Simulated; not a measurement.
**C2H9AlGe: taking an electron away**

How much energy removes an electron from C2H9AlGe at fixed geometry? The cation is run at each level and the neutral's energy taken from earlier runs.

The runs use an electronic-structure code, Gaussian basis; unrestricted cation, the program's frozen cores in correlated methods.

The runs, in order: UKS PBE-D4/def2-TZVPP; UKS r2SCAN-D4/def2-TZVPP; UKS PBE0-D4/def2-TZVPP; UKS B3LYP-D4/def2-TZVPP; UKS wB97X-V/def2-TZVPP; UKS wB97M-V/def2-TZVPP; UKS B2PLYP/def2-TZVPP; UHF-CCSD(T)/def2-TZVPP; UHF-MP2/def2-QZVPP; extrapolation to the limit; then −ε(HOMO) from the neutral's earlier runs with LDA (SPW92), PBE-D4, revPBE-D4, BLYP-D4, r2SCAN-D4, B97M-V, PBE0-D4, B3LYP-D4, r2SCANh-D4, r2SCAN0-D4, HSE06-D4, BHLYP-D4, CAM-B3LYP-D4, LC-ωPBE, ωB97X-V, ωB97M-V.

## Step 1: Structure used throughout

All runs share one geometry, relaxed beforehand with PBE0-D4 in a triple-zeta def2 set.

SMILES `[CH3][Al]([CH3])[GeH3]`, 13 atoms, charge 0, spin multiplicity 1.

Atoms are counted from 1 here; the program's logs count them from 0.

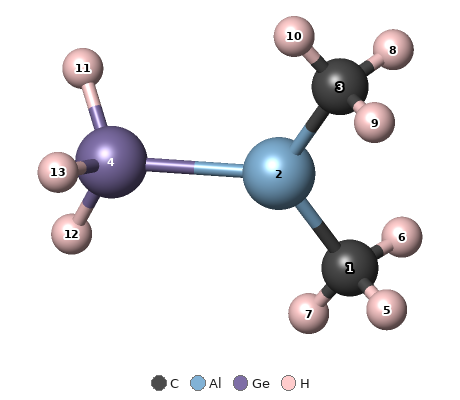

The structure; carbon dark grey, aluminium light blue, germanium purple, hydrogen pink; atoms are numbered from 1 in the order of the file.

As a file:

```
C    -0.49244    1.93783   -0.53744
Al    0.09055    0.16700    0.05091
C     1.64654   -0.00111    1.22289
Ge   -1.12501   -1.87799   -0.67072
H     0.31943    2.45858   -1.05754
H    -0.75299    2.56150    0.32534
H    -1.35668    1.91264   -1.20438
H     1.49391    0.56740    2.14719
H     2.53494    0.42556    0.74363
H     1.87837   -1.03207    1.49852
H    -1.66232   -2.69155    0.52851
H    -2.33990   -1.60797   -1.58352
H    -0.21390   -2.85463   -1.44848
```

## Step 2: Cation, UKS PBE-D4/def2-TZVPP

The input, in.yaml:

```yaml
crystal:
  periodic: [false, false, false]
  atoms:
    - {symbol: C, position_ang: [-0.492438, 1.937831, -0.537439]}
    - {symbol: Al, position_ang: [0.090554, 0.167005, 0.050910]}
    - {symbol: C, position_ang: [1.646545, -0.001114, 1.222893]}
    - {symbol: Ge, position_ang: [-1.125013, -1.877989, -0.670724]}
    - {symbol: H, position_ang: [0.319427, 2.458580, -1.057536]}
    - {symbol: H, position_ang: [-0.752993, 2.561499, 0.325341]}
    - {symbol: H, position_ang: [-1.356675, 1.912641, -1.204384]}
    - {symbol: H, position_ang: [1.493912, 0.567402, 2.147186]}
    - {symbol: H, position_ang: [2.534938, 0.425560, 0.743626]}
    - {symbol: H, position_ang: [1.878370, -1.032072, 1.498521]}
    - {symbol: H, position_ang: [-1.662318, -2.691545, 0.528507]}
    - {symbol: H, position_ang: [-2.339904, -1.607968, -1.583524]}
    - {symbol: H, position_ang: [-0.213904, -2.854631, -1.448480]}
basis:
  gaussian: {orbitals: def2-TZVPP}
total_charge: 1
magnetization: {spin_polarized: true, initial_magnetization: 1}
hamiltonian: {xc: pbe, dispersion: d4}
```

Command:

```bash
> dft run in.yaml --threads 2 --pin off --events-out ev --progress --plain --max-ram 32768MiB --backend cuda --devices 0, --max-vram 18GiB
```

The program printed:

```text
Functional definition: PBE
  name "PBE"
  cite "Perdew, Burke & Ernzerhof, Phys. Rev. Lett. 77, 3865 (1996) doi:10.1103/PhysRevLett.77.3865"
  parent pbe
  parameter kappa = 0.804
  parameter beta = 0.06672455060314922
  exchange = pbe_x(kappa = kappa, mu = beta*pi^2/3)
  correlation = pbe_c(beta = beta)
1518 factors; their error is unknown
mean field evaluation 1: about -65285.0637 eV, gradient 7.8e1 eV
mean field evaluation 2: about -65189.7652 eV, gradient 1.3e2 eV
mean field evaluation 4: about -65309.4516 eV, gradient 2.2e1 eV
mean field evaluation 8: about -65312.9670 eV, gradient 1.0e0 eV
mean field evaluation 16: about -65312.9484 eV, gradient 5.9e-3 eV
mean field evaluation 32: about -65312.1258 eV, gradient 7.3e0 eV
mean field -65312.94843338 eV, -2400.2065842203 hartree, gradient 3.2e-5 eV, S^2 0.752044; 5 other end points of the search recorded, 0 dependent functions left out
reference -65312.94848175 eV, -2400.2065859978 hartree; 33, 32 occupied and 245, 246 virtual orbitals, 1518 factors
Total energy: -65313.14673704 eV, -2400.2138717453 hartree
```

Run time: 7.5 s. Hardware: 1 × H100 (card shared with other runs) with 2 threads of AMD EPYC 7R13, shared host; peak host memory 0.85 GiB.

The neutral molecule at this level: -65321.9287 eV. Difference: 8.782 eV. ⟨S²⟩ = 0.752.

## Step 3: Cation, UKS r2SCAN-D4/def2-TZVPP

Edit in.yaml of step 2 so:

```diff
@@ -20,2 +20,2 @@
 magnetization: {spin_polarized: true, initial_magnetization: 1}
-hamiltonian: {xc: pbe, dispersion: d4}
+hamiltonian: {xc: r2scan, dispersion: d4}
```

The command is unchanged.

The program printed:

```text
Functional definition: r2SCAN
  name "r2SCAN"
  cite "Furness, Kaplan, Ning, Perdew & Sun, J. Phys. Chem. Lett. 11, 8208 (2020) doi:10.1021/acs.jpclett.0c02405"
  cite "Furness, Kaplan, Ning, Perdew & Sun, J. Phys. Chem. Lett. 11, 9248 (2020) doi:10.1021/acs.jpclett.0c03077"
  parent r2scan
  parameter k0 = 0.174
  parameter k1 = 0.065
  parameter a1 = 4.9479
  exchange = r2scan_x(k0 = k0, k1 = k1, a1 = a1)
  correlation = r2scan_c
1518 factors; their error is unknown
mean field evaluation 1: about -65303.3800 eV, gradient 7.0e1 eV
mean field evaluation 2: about -65243.3537 eV, gradient 1.0e2 eV
mean field evaluation 4: about -65325.6512 eV, gradient 1.3e1 eV
mean field evaluation 8: about -65326.2060 eV, gradient 5.5e-1 eV
mean field evaluation 16: about -65326.1877 eV, gradient 2.8e-3 eV
mean field evaluation 32: about -65325.3137 eV, gradient 3.7e0 eV
mean field -65326.18772477 eV, -2400.6931192050 hartree, gradient 5.1e-5 eV, S^2 0.755958; 3 other end points of the search recorded, 0 dependent functions left out
reference -65326.18774175 eV, -2400.6931198289 hartree; 33, 32 occupied and 245, 246 virtual orbitals, 1518 factors
Total energy: -65326.23832954 eV, -2400.6949788959 hartree
```

It took 8.5 s on 1 × H100 (card shared with other runs) with 2 threads of AMD EPYC 7R13, shared host; peak host memory 0.9 GiB.

Less the neutral's -65335.1278 eV (earlier run), this gives 8.889 eV. ⟨S²⟩ = 0.756.

## Step 4: Cation, UKS PBE0-D4/def2-TZVPP

Edit in.yaml of step 3 so:

```diff
@@ -20,2 +20,2 @@
 magnetization: {spin_polarized: true, initial_magnetization: 1}
-hamiltonian: {xc: r2scan, dispersion: d4}
+hamiltonian: {xc: pbe0, dispersion: d4}
```

Same command.

The program printed:

```text
Functional definition: PBE0
  name "PBE0"
  cite "Adamo & Barone, J. Chem. Phys. 110, 6158 (1999) doi:10.1063/1.478522"
  cite "Perdew, Burke & Ernzerhof, Phys. Rev. Lett. 77, 3865 (1996) doi:10.1103/PhysRevLett.77.3865"
  parent pbe
  parameter a = 0.25
  parameter kappa = 0.804
  parameter beta = 0.06672455060314922
  exchange = (1 - a)*pbe_x(kappa = kappa, mu = beta*pi^2/3) + a*exact_x
  correlation = pbe_c(beta = beta)
1592 factors; their error is unknown
mean field evaluation 1: about -65297.2338 eV, gradient 6.3e1 eV
mean field evaluation 2: about -65274.0129 eV, gradient 8.0e1 eV
mean field evaluation 4: about -65315.0257 eV, gradient 6.5e0 eV
mean field evaluation 8: about -65315.1531 eV, gradient 2.4e-1 eV
mean field evaluation 16: about -65315.4256 eV, gradient 3.4e-3 eV
mean field -65315.42563536 eV, -2400.2976197138 hartree, gradient 2.5e-5 eV, S^2 0.754901; 2 other end points of the search recorded, 0 dependent functions left out
reference -65315.42567114 eV, -2400.2976210289 hartree; 33, 32 occupied and 245, 246 virtual orbitals, 1592 factors
Total energy: -65315.59669387 eV, -2400.3039059982 hartree
```

It took 5 s on 1 × H100 (card shared with other runs) with 2 threads of AMD EPYC 7R13, shared host; peak host memory 0.85 GiB.

Less the neutral's -65324.6022 eV (earlier run), this gives 9.006 eV. ⟨S²⟩ = 0.755.

## Step 5: Cation, UKS B3LYP-D4/def2-TZVPP

Edit in.yaml of step 4 so:

```diff
@@ -20,2 +20,2 @@
 magnetization: {spin_polarized: true, initial_magnetization: 1}
-hamiltonian: {xc: pbe0, dispersion: d4}
+hamiltonian: {xc: {name: B3LYP}, dispersion: d4}
```

The command is unchanged.

The program printed:

```text
Functional definition: B3LYP
  name "B3LYP"
  cite "Stephens, Devlin, Chabalowski & Frisch, J. Phys. Chem. 98, 11623 (1994) doi:10.1021/j100096a001"
  cite "Becke, Phys. Rev. A 38, 3098 (1988) doi:10.1103/PhysRevA.38.3098"
  cite "Lee, Yang & Parr, Phys. Rev. B 37, 785 (1988) doi:10.1103/PhysRevB.37.785"
  cite "Vosko, Wilk & Nusair, Can. J. Phys. 58, 1200 (1980) doi:10.1139/p80-159"
  parameter a0 = 0.2
  parameter ax = 0.72
  parameter ac = 0.81
  exchange = (1 - a0 - ax)*slater_x + ax*b88_x + a0*exact_x
  correlation = (1 - ac)*vwn_rpa_c + ac*lyp_c
1573 factors; their error is unknown
mean field evaluation 1: about -65309.0785 eV, gradient 6.9e1 eV
mean field evaluation 2: about -65273.0711 eV, gradient 9.3e1 eV
mean field evaluation 4: about -65330.3253 eV, gradient 8.3e0 eV
mean field evaluation 8: about -65330.5326 eV, gradient 2.3e-1 eV
mean field evaluation 16: about -65330.7434 eV, gradient 3.8e-3 eV
mean field -65330.74342365 eV, -2400.8605380508 hartree, gradient 1.1e-5 eV, S^2 0.753764; 3 other end points of the search recorded, 0 dependent functions left out
reference -65330.74373453 eV, -2400.8605494754 hartree; 33, 32 occupied and 245, 246 virtual orbitals, 1573 factors
Total energy: -65331.06315214 eV, -2400.8722878560 hartree
```

Run time: 5.5 s. Hardware: 1 × H100 (card shared with other runs) with 2 threads of AMD EPYC 7R13, shared host; peak host memory 0.86 GiB.

The neutral molecule at this level: -65340.1042 eV. Difference: 9.041 eV. ⟨S²⟩ = 0.754.

## Step 6: Cation, UKS wB97X-V/def2-TZVPP

Edit in.yaml of step 5 so:

```diff
@@ -20,2 +20,2 @@
 magnetization: {spin_polarized: true, initial_magnetization: 1}
-hamiltonian: {xc: {name: B3LYP}, dispersion: d4}
+hamiltonian: {xc: {name: wB97X-V}}
```

Same command.

The program printed:

```text
Functional definition: wB97X-V
  name "wB97X-V"
  cite "Mardirossian & Head-Gordon, Phys. Chem. Chem. Phys. 16, 9904 (2014) doi:10.1039/C3CP54374A"
  cite "Becke, J. Chem. Phys. 107, 8554 (1997) doi:10.1063/1.475007"
  cite "Vydrov & Van Voorhis, J. Chem. Phys. 133, 244103 (2010) doi:10.1063/1.3521275"
  parameter omega = 0.3/bohr
  parameter cx = 0.167
  parameter cx1 = 0.603
  parameter cx2 = 1.194
  parameter css0 = 0.556
  parameter css1 = -0.257
  parameter cos0 = 1.219
  parameter cos1 = -1.850
  parameter b = 6.0
  parameter c = 0.01
  exchange = spin_sum(e_x_unif_sr(omega)*poly(b97_u_x, 1 - cx, cx1, cx2)) + cx*exact_x_sr(omega) + exact_x_lr(omega)
  correlation = spin_sum(e_c_pw_same_spin*poly(b97_u_same, css0, css1))
      + integral(e_c_pw_opposite_spin*poly(b97_u_opposite, cos0, cos1)) + vv10(b, c)
1568 factors; their error is unknown
390 factors; integrals over basis functions are off by at most 1.0e-5 eV
mean field evaluation 1: about -65311.3410 eV, gradient 4.7e1 eV
mean field evaluation 2: about -65314.7016 eV, gradient 3.7e1 eV
mean field evaluation 4: about -65321.2269 eV, gradient 2.1e0 eV
mean field evaluation 8: about -65321.2508 eV, gradient 1.3e-1 eV
mean field evaluation 16: about -65321.4219 eV, gradient 7.7e-4 eV
mean field evaluation 32: about -65321.1908 eV, gradient 1.2e0 eV
mean field -65321.42190780 eV, -2400.5179786614 hartree, gradient 2.8e-5 eV, S^2 0.756889; 2 other end points of the search recorded, 0 dependent functions left out
reference -65321.42190545 eV, -2400.5179785754 hartree; 33, 32 occupied and 245, 246 virtual orbitals, 1568 factors
Total energy: -65321.42190545 eV, -2400.5179785754 hartree
```

It took 8.5 s on 1 × H100 (card shared with other runs) with 2 threads of AMD EPYC 7R13, shared host; peak host memory 0.99 GiB.

The neutral molecule at this level: -65330.6006 eV. Difference: 9.179 eV. ⟨S²⟩ = 0.757.

## Step 7: Cation, UKS wB97M-V/def2-TZVPP

Edit in.yaml of step 6 so:

```diff
@@ -20,2 +20,2 @@
 magnetization: {spin_polarized: true, initial_magnetization: 1}
-hamiltonian: {xc: {name: wB97X-V}}
+hamiltonian: {xc: {name: wB97M-V}}
```

The command is unchanged.

The program printed:

```text
Functional definition: wB97M-V
  name "wB97M-V"
  cite "Mardirossian & Head-Gordon, J. Chem. Phys. 144, 214110 (2016) doi:10.1063/1.4952647"
  cite "Becke, J. Chem. Phys. 107, 8554 (1997) doi:10.1063/1.475007"
  cite "Vydrov & Van Voorhis, J. Chem. Phys. 133, 244103 (2010) doi:10.1063/1.3521275"
  # Of w^i u^j: cxij and so on, Table III.
  parameter omega = 0.3/bohr
  parameter cx = 0.15
  parameter cx01 = 1.007
  parameter cx10 = 0.259
  parameter css00 = 0.443
  parameter css04 = -1.437
  parameter css10 = -4.535
  parameter css20 = -3.390
  parameter css43 = 4.278
  parameter cos00 = 1.000
  parameter cos10 = 1.358
  parameter cos20 = 2.924
  parameter cos21 = -8.812
  parameter cos60 = -1.390
  parameter cos61 = 9.142
  parameter b = 6.0
  parameter c = 0.01
  gx(w, u) = 1 - cx + cx01*u + cx10*w
  gss(w, u) = css00 + css04*u^4 + css10*w + css20*w^2 + css43*w^4*u^3
  gos(w, u) = cos00 + cos10*w + (cos20 + cos21*u)*w^2 + (cos60 + cos61*u)*w^6
  exchange = spin_sum(e_x_unif_sr(omega)*gx(b97_w, b97_u_x)) + cx*exact_x_sr(omega) + exact_x_lr(omega)
  correlation = spin_sum(e_c_pw_mod_same_spin*gss(b97_w, b97_u_same))
      + integral(e_c_pw_mod_opposite_spin*gos(b97_w_opposite, b97_u_opposite)) + vv10(b, c)
1549 factors; their error is unknown
390 factors; integrals over basis functions are off by at most 1.0e-5 eV
mean field evaluation 1: about -65311.6727 eV, gradient 5.0e1 eV
mean field evaluation 2: about -65314.4121 eV, gradient 4.1e1 eV
mean field evaluation 4: about -65322.7269 eV, gradient 2.1e0 eV
mean field evaluation 8: about -65322.7489 eV, gradient 1.1e-1 eV
mean field evaluation 16: about -65322.8989 eV, gradient 4.3e-3 eV
mean field evaluation 32: about -65322.8989 eV, gradient 2.1e-5 eV
mean field -65322.89892588 eV, -2400.5722580750 hartree, gradient 2.1e-5 eV, S^2 0.754319; 2 other end points of the search recorded, 0 dependent functions left out
reference -65322.89898408 eV, -2400.5722602137 hartree; 33, 32 occupied and 245, 246 virtual orbitals, 1549 factors
Total energy: -65322.89898408 eV, -2400.5722602137 hartree
```

Run time: 18 s. Hardware: 1 × H100 (card shared with other runs) with 2 threads of AMD EPYC 7R13, shared host; peak host memory 1.1 GiB.

The neutral molecule at this level: -65332.0387 eV. Difference: 9.140 eV. ⟨S²⟩ = 0.754.

(Continued in part 2 of 2.)
